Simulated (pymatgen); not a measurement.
# N₂S₃O₂ seen with X-rays and with neutrons

N₂S₃O₂ (space group C2/c, No. 15); a = 16.520 Å, b = 4.560 Å, c = 6.840 Å and β = 97.0°. Both patterns were computed from this one structure by kinematic theory, for Cu Kα radiation (1.5418 Å) and neutrons of 1.1545 Å (nuclear scattering alone). The axis Q = 4π sin θ/λ doesn’t depend on the wavelength, so lines of the same planes stand at the same place.

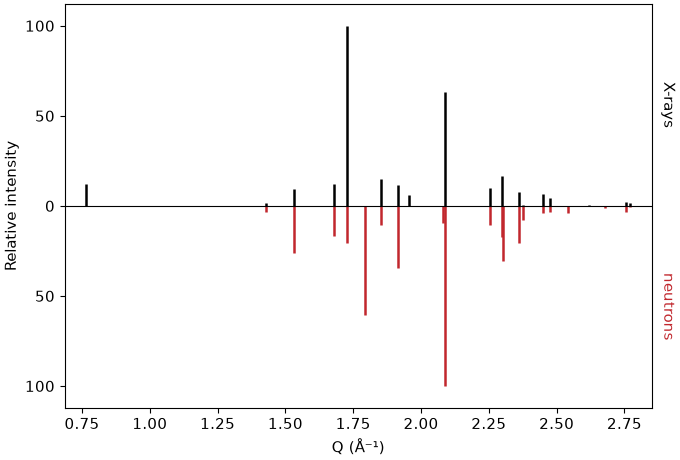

In the range that both cover, (111) (d = 3.635 Å) is the strongest line with X-rays and (202) (d = 3.009 Å) with neutrons. (202) goes from 63 % with X-rays to 100 % with neutrons. (111) goes from 100 % with X-rays to 21 % with neutrons. X-rays scatter from electrons, so S with 16 of them outweighs N with 7, and the atoms' scattering falls off towards high Q. Neutrons scatter from nuclei, without such a fall-off, and with scattering lengths that have nothing to do with the number of electrons: 2.8 fm for S, 5.8 fm for O and 9.4 fm for N. The X-ray pattern was computed with the atoms at rest, the neutron pattern with B factors of 0.4 to 0.5 Å². Both patterns are scaled to their strongest line in the range shown; lines under about 0.5 % are missing.

Wall times of the underlying runs (pymatgen, S3N2O2), all on 1 thread of Arm Neoverse V1, shared host:

| run | wall time |
| --- | --- |
| X-ray powder pattern | 1.6 s |
| neutron powder pattern | 1.4 s |
